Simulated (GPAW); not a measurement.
AlHO2 (delta-AlOOH, Pmn2_1), O K edge of atom 3, with 1 H at 1.05 Å, 2 Al at 1.96 Å and 1 Al at 2.03 Å (distorted tetrahedral, site symmetry m). Method: GPAW, LDA, full core hole (charged cell), 32-atom cell with 6.3 Å between holes, 3×3×3 k points, dipole transitions, Gaussian full width 0.9 eV up to 4 eV, rising linearly to 3.5 eV at 25 eV.

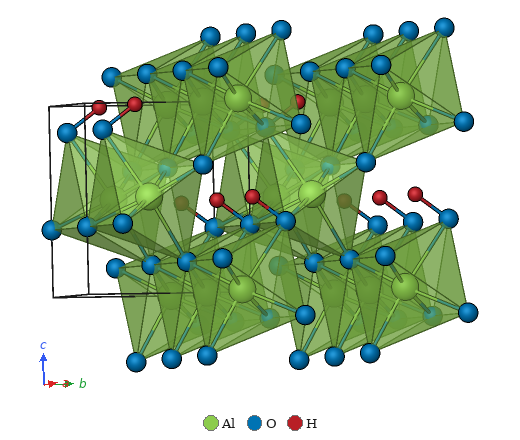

The structure (aluminium green, oxygen blue, hydrogen red). 2×2×1 cells are drawn. Some periodic images of atoms are drawn too.

```xyz
8
Lattice="2.8320 0.0000 0.0000 0.0000 4.2242 0.0000 0.0000 0.0000 4.7125" Properties=species:S:1:pos:R:3 pbc="T T T"
Al    1.4160    1.1612    2.3562
Al    0.0000    3.0629    0.0000
O     1.4160    4.2208    4.0197
O     0.0000    0.0034    1.6635
O     1.4160    2.1066    0.7351
O     0.0000    2.1176    3.0914
H     1.4160    0.8440    4.6342
H     0.0000    3.3802    2.2780
```

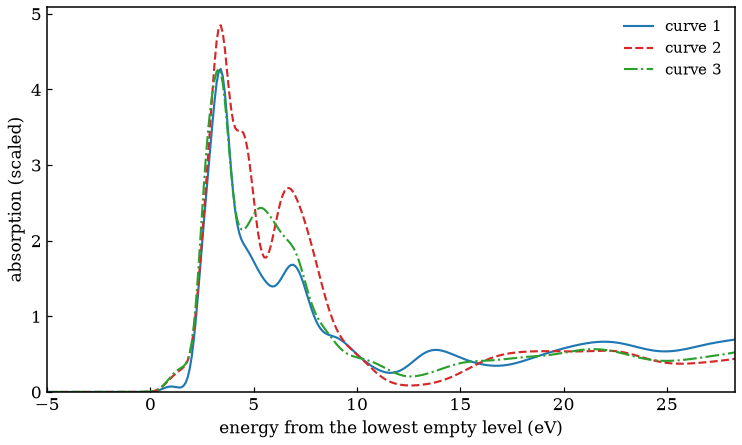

Energy from the lowest empty level; a common scale on which the isotropic spectrum has a mean of 1 over the first 20 eV.

The curves are for the electric vector along different Cartesian axes of the cell as given, averaged over the symmetry-equivalent atoms. Which is which?

Curve 1: along x, main maxima 3.4 eV (4.27), 6.9 eV (1.68) and 22.0 eV (0.66). Curve 2: along y, main maxima 3.4 eV (4.85), 6.7 eV (2.70) and 22.0 eV (0.55). Curve 3: along z, main maxima 3.3 eV (4.27), 5.3 eV (2.43) and 21.4 eV (0.57). A K edge sees empty p states on the absorber. Each direction probes the empty orbitals that point along it. The crystal has 2 inequivalent O sites and not all are shown here, while a measurement adds them all. The holes are only 6.3 Å apart, so the shape is probably not converged with cell size; no larger cell was run here.

Wall times of the underlying runs (GPAW, LDA, AlHO2, cutoff 500 eV), all on 4 MPI ranks of Arm Neoverse V2, shared host:

| run | atoms | k-mesh | spectrum's k-mesh | empty bands | core hole | wall time |
| --- | --- | --- | --- | --- | --- | --- |
| SCF | 8 | 9×6×5 | – | – | – | 12 s |
| core-level spectrum | 32 | 3×3×3 | 3×3×3 | 137 | FCH | 3.7 min |

[Banner, clock and machine lines of the logs are left out without a mark of their own.]

[Logs are printed without paths, hosts, clocks, repeated set-up lines and the standing remarks that a program may print on its own settings, such as how far it seeks lower states.]

[Hosts, paths, dates, database ids (printed as entryN), source tags and the programs' standing remarks are cut or masked in the printed files.]

[Lists of maxima count a maximum above −3 eV only where it reaches 4 % of the highest in the window and stands out from its surroundings by 2 % of it (1.5 % where it reaches 55 %); shoulders and weaker maxima are passed over, and of the rest the first, up to two pre-edge ones and the few strongest are named.]
